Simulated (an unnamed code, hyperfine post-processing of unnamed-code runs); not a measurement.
# Reading the 23Na spectrum of Na2MgMn2O4

Calculated values: DFT, PBE+U, plane-wave PAW, default files (PAW set soft_2), collinear spin, scalar-relativistic (unnamed code), contact and point-dipole shifts scaled to 320 K with Θ = 0 K (a pure Curie law); spin-only moments, above the ordering temperature.

```xyz
9
Lattice="5.4638 0.0000 0.0000 0.0000 3.2112 0.0000 -0.1691 0.0000 6.9563" Properties=species:S:1:pos:R:3 pbc="T T T"
Mn    3.1692    1.6056    4.5564
Mn    1.9659    0.0000    2.2376
Mg   -0.1096    0.0000    4.3100
Na    4.5392    1.6056    0.8289
Na    1.5781    0.0000    6.4509
O     3.9473    0.0000    5.7883
O     1.4933    1.6056    1.0977
O     3.8503    0.0000    3.0158
O     1.0824    1.6056    4.3946
```

23Na MAS at 7.05 T (79.4 MHz), 60 kHz, 320 K; contact and dipolar shift alone, no orbital or quadrupolar part; lines under 1.5 % of the strongest are left out. NMR lines, with heights relative to the strongest:

| position (ppm) | intensity |
| --- | --- |
| -556.1 | 1.5 |
| 199.2 | 7.3 |
| 954.4 | 33 |
| 1709.6 | 45 |
| 1746.6 | 8.4 |
| 2464.9 | 23 |
| 2501.8 | 19 |
| 3220.1 | 7.4 |
| 3257.1 | 100 |
| 3975.4 | 23 |
| 4012.3 | 33 |
| 4730.6 | 13 |
| 4767.5 | 2.4 |
| 5485.8 | 7.3 |
| 6241.1 | 2.3 |

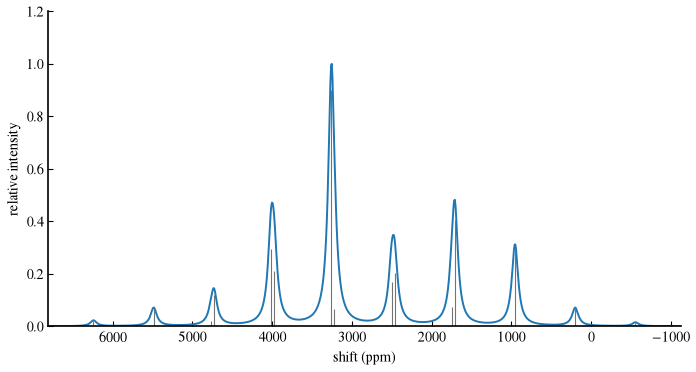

The NMR spectrum, broadened with Lorentzians of width 94 ppm; bars mark the lines.

**Question.** Which lines are isotropic ones rather than spinning sidebands, and which Na atoms give them?

Sidebands are spaced by 755 ppm (the spinning rate over the resonance of 79.4 MHz). An isotropic line need not be the tallest: it is the area-weighted centre of its own family of sidebands, and the one that stays put when the rate is changed. Isotropic shifts: 3257 ppm for atom 4 (10 Mn through links of 79 to 86° (4), 92° (2), 101 to 107° (4) and 162 to 170° (4)), reduced anisotropy -1371 ppm; 2465 ppm for atom 5 (5 Mn through links of 76 to 79° (6) and 158° (2)), reduced anisotropy 3464 ppm. The families' total areas stand as 1:1; where areas are equal the match rests on the calculation.

The run (unnamed code, SCF and fields at the nuclei, PBE+U, spin-polarised, Na2MgMn2O4, 9 atoms, k-mesh 4×7×4, cutoff 420 eV) took 19 s on 4 threads of Arm Neoverse V2, shared host.

[Logs are printed without paths, hosts, clocks, repeated set-up lines and the standing remarks that a program may print on its own settings, such as how far it seeks lower states.]

[Hosts, paths, dates, database ids (printed as entryN), source tags and the programs' standing remarks are cut or masked in the printed files.]
